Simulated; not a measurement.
**C₆H₁₂O: molecular dynamics (part 1 of 2)**

C₆H₁₂O, SMILES CCCC(=O)CC, computed with RKS revPBE/6-31G*.

The geometry comes from this level: PBE0-D4/def2-TZVP. Figures and captions count atoms from 1; the log counts them from 0 in places.

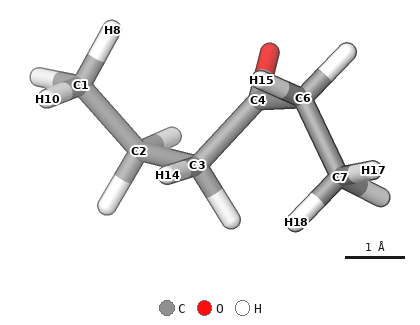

Figure 1. The structure as given in the input (stick view, seen at a tilt; atoms are numbered from 1 in the order of the input).

Input
```yaml
crystal:
  periodic: [false, false, false]
  atoms:
    - {symbol: C, position_ang: [-0.776304, -2.497538, 0.556944]}
    - {symbol: C, position_ang: [0.532154, -1.895368, 0.072860]}
    - {symbol: C, position_ang: [0.578878, -0.385768, 0.224804]}
    - {symbol: C, position_ang: [-0.326777, 0.358937, -0.732254]}
    - {symbol: O, position_ang: [-0.779779, -0.170208, -1.718047]}
    - {symbol: C, position_ang: [-0.638786, 1.800824, -0.404355]}
    - {symbol: C, position_ang: [0.584591, 2.659714, -0.109858]}
    - {symbol: H, position_ang: [-1.621006, -2.109604, -0.015706]}
    - {symbol: H, position_ang: [-0.774093, -3.584240, 0.448745]}
    - {symbol: H, position_ang: [-0.948053, -2.270774, 1.613653]}
    - {symbol: H, position_ang: [1.368060, -2.331397, 0.628148]}
    - {symbol: H, position_ang: [0.683848, -2.145324, -0.980215]}
    - {symbol: H, position_ang: [1.594012, -0.011187, 0.039668]}
    - {symbol: H, position_ang: [0.342149, -0.079877, 1.251183]}
    - {symbol: H, position_ang: [-1.298656, 1.793155, 0.472505]}
    - {symbol: H, position_ang: [-1.212836, 2.204597, -1.240011]}
    - {symbol: H, position_ang: [0.287306, 3.692059, 0.082871]}
    - {symbol: H, position_ang: [1.131124, 2.305865, 0.766434]}
    - {symbol: H, position_ang: [1.274187, 2.666144, -0.957369]}
basis:
  gaussian: {orbitals: "6-31G*"}
hamiltonian: {xc: {name: revPBE}}
md: {timestep: 0.5 fs, n_steps: 50, ensemble: nve, temperature: 300, initial_velocities: maxwell_boltzmann, seed: 619}
```

Launched with:
```bash
dft run in.yaml --threads 2 --pin off --events-out ev --progress --plain --max-ram 20480MiB --backend cpu
```

Output
```
Functional definition: revPBE
  name "revPBE"
  cite "Zhang & Yang, Phys. Rev. Lett. 80, 890 (1998) doi:10.1103/PhysRevLett.80.890"
  cite "Perdew, Burke & Ernzerhof, Phys. Rev. Lett. 77, 3865 (1996) doi:10.1103/PhysRevLett.77.3865"
  parameter kappa = 1.245
  parameter beta = 0.06672455060314922
  exchange = pbe_x(kappa = kappa, mu = beta*pi^2/3)
  correlation = pbe_c(beta = beta)
1665 factors; their error is unknown
mean field evaluation 1: about -8448.3265 eV, gradient 7.9e1 eV
mean field evaluation 2: about -8430.1628 eV, gradient 1.2e2 eV
mean field evaluation 4: about -8462.4330 eV, gradient 7.4e0 eV
mean field evaluation 8: about -8462.5479 eV, gradient 1.4e-1 eV
mean field evaluation 16: about -8462.4201 eV, gradient 9.6e-4 eV
mean field -8462.42009558 eV, -310.9882024783 hartree, gradient 3.8e-5 eV, S^2 0.000000; 0 other end points of the search recorded, 0 dependent functions left out
the calculation of the forces begins
reference -8462.42012707 eV, -310.9882036353 hartree; 28, 28 occupied and 101, 101 virtual orbitals, 1665 factors
md step     0: t =     0.00 fs  T =   300.0 K  F+E_penalty+E_count = -8462.42009558 eV  E_kin = 0.659226 eV  conserved = -8461.76086959 eV  (30 SCF iters)
these checks for a lower state are left out or cut short: starts, cluster_reference, orbital_swaps, neighbouring_geometries, increment
1665 factors; their error is unknown
mean field -8462.41952453 eV, -310.9881814927 hartree, gradient 1.7e-5 eV, S^2 0.000000; 0 other end points of the search recorded, 0 dependent functions left out
the calculation of the forces begins
reference -8462.41955612 eV, -310.9881826535 hartree; 28, 28 occupied and 101, 101 virtual orbitals, 1665 factors
md step     1: t =     0.50 fs  T =   299.8 K  F+E_penalty+E_count = -8462.41952453 eV  E_kin = 0.658854 eV  conserved = -8461.76067036 eV  (31 SCF iters)
[... from here on the SCF iterations and repeated set-up lines of each step are left out, up to the last step ...]
md step     2: t =     1.00 fs  T =   284.1 K  F+E_penalty+E_count = -8462.38438078 eV  E_kin = 0.624373 eV  conserved = -8461.76000737 eV  (31 SCF iters)
md step     3: t =     1.50 fs  T =   257.1 K  F+E_penalty+E_count = -8462.32411982 eV  E_kin = 0.564967 eV  conserved = -8461.75915304 eV  (31 SCF iters)
md step     4: t =     2.00 fs  T =   224.5 K  F+E_penalty+E_count = -8462.25160894 eV  E_kin = 0.493277 eV  conserved = -8461.75833165 eV  (31 SCF iters)
md step     5: t =     2.50 fs  T =   192.0 K  F+E_penalty+E_count = -8462.17957842 eV  E_kin = 0.421901 eV  conserved = -8461.75767737 eV  (32 SCF iters)
md step     6: t =     3.00 fs  T =   164.3 K  F+E_penalty+E_count = -8462.11837459 eV  E_kin = 0.361130 eV  conserved = -8461.75724488 eV  (32 SCF iters)
md step     7: t =     3.50 fs  T =   144.7 K  F+E_penalty+E_count = -8462.07492673 eV  E_kin = 0.317882 eV  conserved = -8461.75704489 eV  (32 SCF iters)
md step     8: t =     4.00 fs  T =   134.4 K  F+E_penalty+E_count = -8462.05245354 eV  E_kin = 0.295379 eV  conserved = -8461.75707449 eV  (32 SCF iters)
md step     9: t =     4.50 fs  T =   133.4 K  F+E_penalty+E_count = -8462.05046690 eV  E_kin = 0.293139 eV  conserved = -8461.75732829 eV  (32 SCF iters)
md step    10: t =     5.00 fs  T =   139.8 K  F+E_penalty+E_count = -8462.06490216 eV  E_kin = 0.307114 eV  conserved = -8461.75778815 eV  (32 SCF iters)
md step    11: t =     5.50 fs  T =   150.2 K  F+E_penalty+E_count = -8462.08852507 eV  E_kin = 0.330129 eV  conserved = -8461.75839618 eV  (32 SCF iters)
md step    12: t =     6.00 fs  T =   160.6 K  F+E_penalty+E_count = -8462.11198250 eV  E_kin = 0.352952 eV  conserved = -8461.75903059 eV  (32 SCF iters)
md step    13: t =     6.50 fs  T =   166.7 K  F+E_penalty+E_count = -8462.12583431 eV  E_kin = 0.366335 eV  conserved = -8461.75949888 eV  (32 SCF iters)
md step    14: t =     7.00 fs  T =   165.6 K  F+E_penalty+E_count = -8462.12357827 eV  E_kin = 0.363999 eV  conserved = -8461.75957940 eV  (32 SCF iters)
md step    15: t =     7.50 fs  T =   157.4 K  F+E_penalty+E_count = -8462.10496196 eV  E_kin = 0.345838 eV  conserved = -8461.75912428 eV  (32 SCF iters)
md step    16: t =     8.00 fs  T =   145.5 K  F+E_penalty+E_count = -8462.07797418 eV  E_kin = 0.319771 eV  conserved = -8461.75820316 eV  (32 SCF iters)
md step    17: t =     8.50 fs  T =   136.6 K  F+E_penalty+E_count = -8462.05744778 eV  E_kin = 0.300266 eV  conserved = -8461.75718178 eV  (32 SCF iters)
md step    18: t =     9.00 fs  T =   137.8 K  F+E_penalty+E_count = -8462.05930574 eV  E_kin = 0.302707 eV  conserved = -8461.75659911 eV  (51 SCF iters)
md step    19: t =     9.50 fs  T =   152.7 K  F+E_penalty+E_count = -8462.09245685 eV  E_kin = 0.335620 eV  conserved = -8461.75683674 eV  (32 SCF iters)
md step    20: t =    10.00 fs  T =   179.9 K  F+E_penalty+E_count = -8462.15318036 eV  E_kin = 0.395350 eV  conserved = -8461.75783051 eV  (32 SCF iters)
md step    21: t =    10.50 fs  T =   212.5 K  F+E_penalty+E_count = -8462.22609332 eV  E_kin = 0.466984 eV  conserved = -8461.75910969 eV  (32 SCF iters)
md step    22: t =    11.00 fs  T =   241.7 K  F+E_penalty+E_count = -8462.29114409 eV  E_kin = 0.531019 eV  conserved = -8461.76012524 eV  (31 SCF iters)
md step    23: t =    11.50 fs  T =   260.0 K  F+E_penalty+E_count = -8462.33192883 eV  E_kin = 0.571370 eV  conserved = -8461.76055895 eV  (32 SCF iters)
md step    24: t =    12.00 fs  T =   264.1 K  F+E_penalty+E_count = -8462.34077104 eV  E_kin = 0.580372 eV  conserved = -8461.76039887 eV  (32 SCF iters)
md step    25: t =    12.50 fs  T =   254.6 K  F+E_penalty+E_count = -8462.31924335 eV  E_kin = 0.559415 eV  conserved = -8461.75982831 eV  (32 SCF iters)
md step    26: t =    13.00 fs  T =   235.1 K  F+E_penalty+E_count = -8462.27558878 eV  E_kin = 0.516510 eV  conserved = -8461.75907871 eV  (32 SCF iters)
md step    27: t =    13.50 fs  T =   210.6 K  F+E_penalty+E_count = -8462.22120558 eV  E_kin = 0.462868 eV  conserved = -8461.75833781 eV  (32 SCF iters)
md step    28: t =    14.00 fs  T =   186.5 K  F+E_penalty+E_count = -8462.16765220 eV  E_kin = 0.409928 eV  conserved = -8461.75772409 eV  (32 SCF iters)
md step    29: t =    14.50 fs  T =   167.2 K  F+E_penalty+E_count = -8462.12464705 eV  E_kin = 0.367344 eV  conserved = -8461.75730323 eV  (32 SCF iters)
md step    30: t =    15.00 fs  T =   155.5 K  F+E_penalty+E_count = -8462.09889691 eV  E_kin = 0.341784 eV  conserved = -8461.75711300 eV  (32 SCF iters)
md step    31: t =    15.50 fs  T =   153.0 K  F+E_penalty+E_count = -8462.09341500 eV  E_kin = 0.336236 eV  conserved = -8461.75717870 eV  (32 SCF iters)
md step    32: t =    16.00 fs  T =   159.1 K  F+E_penalty+E_count = -8462.10712542 eV  E_kin = 0.349618 eV  conserved = -8461.75750712 eV  (32 SCF iters)
md step    33: t =    16.50 fs  T =   171.5 K  F+E_penalty+E_count = -8462.13482630 eV  E_kin = 0.376759 eV  conserved = -8461.75806770 eV  (32 SCF iters)
md step    34: t =    17.00 fs  T =   186.1 K  F+E_penalty+E_count = -8462.16779445 eV  E_kin = 0.409028 eV  conserved = -8461.75876687 eV  (32 SCF iters)
md step    35: t =    17.50 fs  T =   198.4 K  F+E_penalty+E_count = -8462.19538658 eV  E_kin = 0.435953 eV  conserved = -8461.75943330 eV  (32 SCF iters)
md step    36: t =    18.00 fs  T =   203.9 K  F+E_penalty+E_count = -8462.20781029 eV  E_kin = 0.447977 eV  conserved = -8461.75983307 eV  (32 SCF iters)
md step    37: t =    18.50 fs  T =   200.2 K  F+E_penalty+E_count = -8462.19973785 eV  E_kin = 0.439998 eV  conserved = -8461.75974001 eV  (32 SCF iters)
md step    38: t =    19.00 fs  T =   188.6 K  F+E_penalty+E_count = -8462.17360141 eV  E_kin = 0.414531 eV  conserved = -8461.75907082 eV  (32 SCF iters)
md step    39: t =    19.50 fs  T =   174.1 K  F+E_penalty+E_count = -8462.14055653 eV  E_kin = 0.382535 eV  conserved = -8461.75802127 eV  (32 SCF iters)
md step    40: t =    20.00 fs  T =   163.9 K  F+E_penalty+E_count = -8462.11719806 eV  E_kin = 0.360122 eV  conserved = -8461.75707604 eV  (32 SCF iters)
md step    41: t =    20.50 fs  T =   164.4 K  F+E_penalty+E_count = -8462.11813425 eV  E_kin = 0.361363 eV  conserved = -8461.75677157 eV  (31 SCF iters)
md step    42: t =    21.00 fs  T =   177.8 K  F+E_penalty+E_count = -8462.14801423 eV  E_kin = 0.390690 eV  conserved = -8461.75732422 eV  (32 SCF iters)
md step    43: t =    21.50 fs  T =   200.2 K  F+E_penalty+E_count = -8462.19836392 eV  E_kin = 0.439910 eV  conserved = -8461.75845412 eV  (32 SCF iters)
md step    44: t =    22.00 fs  T =   223.9 K  F+E_penalty+E_count = -8462.25170036 eV  E_kin = 0.492104 eV  conserved = -8461.75959666 eV  (32 SCF iters)
md step    45: t =    22.50 fs  T =   241.0 K  F+E_penalty+E_count = -8462.28992351 eV  E_kin = 0.529634 eV  conserved = -8461.76028903 eV  (32 SCF iters)
md step    46: t =    23.00 fs  T =   246.2 K  F+E_penalty+E_count = -8462.30144597 eV  E_kin = 0.541064 eV  conserved = -8461.76038227 eV  (32 SCF iters)
md step    47: t =    23.50 fs  T =   238.4 K  F+E_penalty+E_count = -8462.28380221 eV  E_kin = 0.523810 eV  conserved = -8461.75999267 eV  (32 SCF iters)
md step    48: t =    24.00 fs  T =   219.7 K  F+E_penalty+E_count = -8462.24220656 eV  E_kin = 0.482868 eV  conserved = -8461.75933906 eV  (32 SCF iters)
md step    49: t =    24.50 fs  T =   194.7 K  F+E_penalty+E_count = -8462.18634623 eV  E_kin = 0.427729 eV  conserved = -8461.75861710 eV  (32 SCF iters)
these checks for a lower state are left out or cut short: starts, cluster_reference, orbital_swaps, neighbouring_geometries, increment
1665 factors; their error is unknown
mean field -8462.12732079 eV, -310.9774432031 hartree, gradient 2.0e-5 eV, S^2 0.000000; 0 other end points of the search recorded, 0 dependent functions left out
the calculation of the forces begins
reference -8462.12735386 eV, -310.9774444183 hartree; 28, 28 occupied and 101, 101 virtual orbitals, 1665 factors
1665 factors; their error is unknown
mean field evaluation 416: about -8462.1273 eV, gradient 7.7e-2 eV
mean field -8462.12732079 eV, -310.9774432031 hartree, gradient 2.0e-5 eV, S^2 0.000000; 1 other end points of the search recorded, 0 dependent functions left out
the calculation of the forces begins
reference -8462.12735386 eV, -310.9774444183 hartree; 28, 28 occupied and 101, 101 virtual orbitals, 1665 factors
md step    50: t =    25.00 fs  T =   168.1 K  F+E_penalty+E_count = -8462.12732079 eV  E_kin = 0.369363 eV  conserved = -8461.75795732 eV  (51 SCF iters)
```

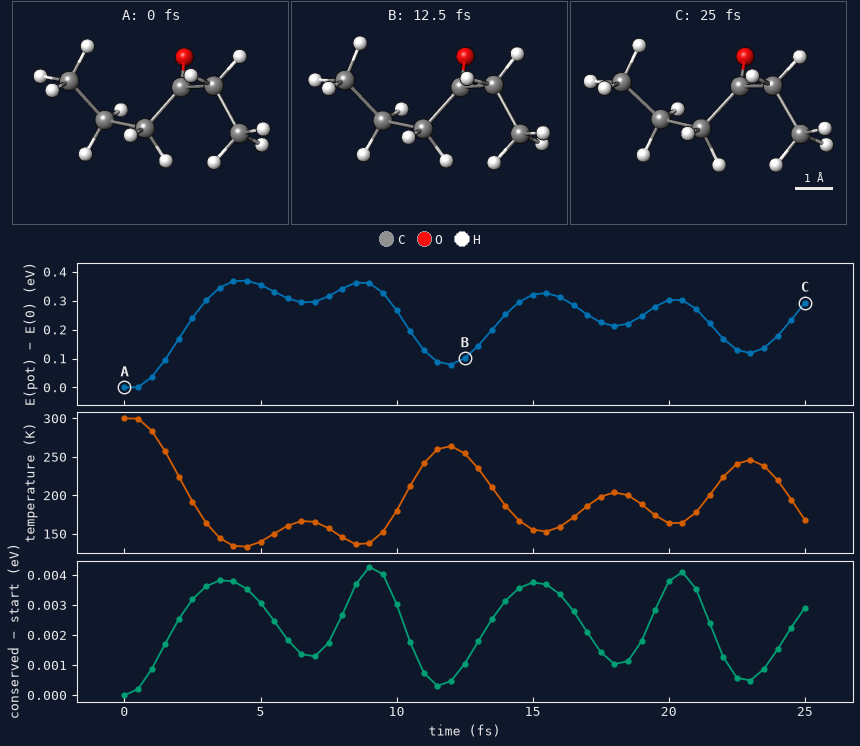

Figure 2. Frames of the molecular dynamics (ball-and-stick, seen at a tilt) above the curves, on which the letters mark them. The trajectory kept here has 51 frames over 25 fs. The temperature starts at 300 K, ranges from 133 to 300 K and averages 195 K over the second half. The potential energy ends 0.293 eV above its first value. The conserved quantity stays within 0.0043 eV. After an unweighted best fit of the last frame on the first, the root-mean-square displacement is 0.16 Å, and H8 has moved furthest (0.31 Å).

```
Total energy: -8462.12735386 eV, -310.9774444183 hartree
Atom 0 at    -0.745124    -2.670642     0.590007 Å, force    -1.241775    -0.131849     0.555935 eV/Å
Atom 1 at     0.492373    -1.931692     0.103019 Å, force     1.344735    -0.484666     0.040514 eV/Å
Atom 2 at     0.563353    -0.400700     0.277153 Å, force     0.328483     0.299488    -1.068103 eV/Å
Atom 3 at    -0.352820     0.391091    -0.742077 Å, force     0.082099    -0.084172     0.019121 eV/Å
Atom 4 at    -0.770898    -0.125325    -1.789880 Å, force     0.336809     0.534035     1.005024 eV/Å
Atom 5 at    -0.660563     1.884377    -0.361628 Å, force    -0.446702    -0.160991     0.618523 eV/Å
Atom 6 at     0.628926     2.719925    -0.171732 Å, force     0.347643     0.329293    -0.488447 eV/Å
Atom 7 at    -1.581602    -2.403189    -0.110316 Å, force     0.108323    -0.175860     0.678341 eV/Å
Atom 8 at    -0.654385    -3.797876     0.564042 Å, force     0.200647     0.831892    -0.097427 eV/Å
Atom 9 at    -1.027397    -2.404499     1.669725 Å, force     0.194316    -0.147419    -1.152729 eV/Å
Atom 10 at     1.391741    -2.342352     0.620777 Å, force    -0.193293     0.031078    -0.069627 eV/Å
Atom 11 at     0.647789    -2.171981    -0.969307 Å, force    -0.039052     0.133860     0.103161 eV/Å
Atom 12 at     1.667058    -0.084032     0.184999 Å, force    -1.249874    -0.135446    -0.207556 eV/Å
Atom 13 at     0.279743    -0.070505     1.272653 Å, force    -0.204911     0.037161     0.710804 eV/Å
Atom 14 at    -1.345952     2.020908     0.586803 Å, force     1.207147    -0.628661    -1.279754 eV/Å
Atom 15 at    -1.235232     2.338378    -1.175715 Å, force    -0.225158    -0.119869    -0.324293 eV/Å
Atom 16 at     0.305118     3.758901    -0.009299 Å, force     0.181214     0.135218     0.503953 eV/Å
Atom 17 at     1.257504     2.340119     0.649698 Å, force    -0.100699     0.269189     0.196099 eV/Å
Atom 18 at     1.309689     2.810367    -1.065924 Å, force    -0.629954    -0.532281     0.256463 eV/Å
Dipole moment:     0.207830     0.252146     0.409575 e Å
```

Trajectory as extended XYZ (Å, eV, eV/Å), 11 of the 51 frames kept, from step=0 to step=50
```
19
Properties=species:S:1:pos:R:3:forces:R:3 step=0 time_fs=0.0 energy=-8462.42010 temperature=300.0
C    -0.7763   -2.4975    0.5569   -0.1317  -0.1093   0.0557
C     0.5322   -1.8954    0.0729    0.1338  -0.1355  -0.0210
C     0.5789   -0.3858    0.2248    0.1566   0.0522   0.1885
C    -0.3268    0.3589   -0.7323    0.4584   0.5523   1.0029
O    -0.7798   -0.1702   -1.7180   -0.8130  -0.9148  -1.7784
C    -0.6388    1.8008   -0.4044   -0.1271   0.1662   0.0510
C     0.5846    2.6597   -0.1099    0.0900   0.1543   0.0425
H    -1.6210   -2.1096   -0.0157   -0.3083   0.1121  -0.1861
H    -0.7741   -3.5842    0.4487   -0.0161  -0.4114  -0.0327
H    -0.9481   -2.2708    1.6137   -0.0857   0.0629   0.3822
H     1.3681   -2.3314    0.6281    0.3097  -0.1790   0.1910
H     0.6838   -2.1453   -0.9802    0.0664  -0.0992  -0.3725
H     1.5940   -0.0112    0.0397    0.3883   0.1059  -0.0265
H     0.3421   -0.0799    1.2512   -0.0294   0.0878   0.3874
H    -1.2987    1.7932    0.4725   -0.2548   0.0536   0.3171
H    -1.2128    2.2046   -1.2400   -0.2270   0.1704  -0.2905
H     0.2873    3.6921    0.0829   -0.0839   0.4022   0.0745
H     1.1311    2.3059    0.7664    0.2096  -0.0947   0.3158
H     1.2742    2.6661   -0.9574    0.2643   0.0238  -0.3008
```

Timing: the run behind this (19 atoms in its input) took 2 min of wall time on 2 threads of AMD EPYC 7R13. The host was shared, and the program was a development build.
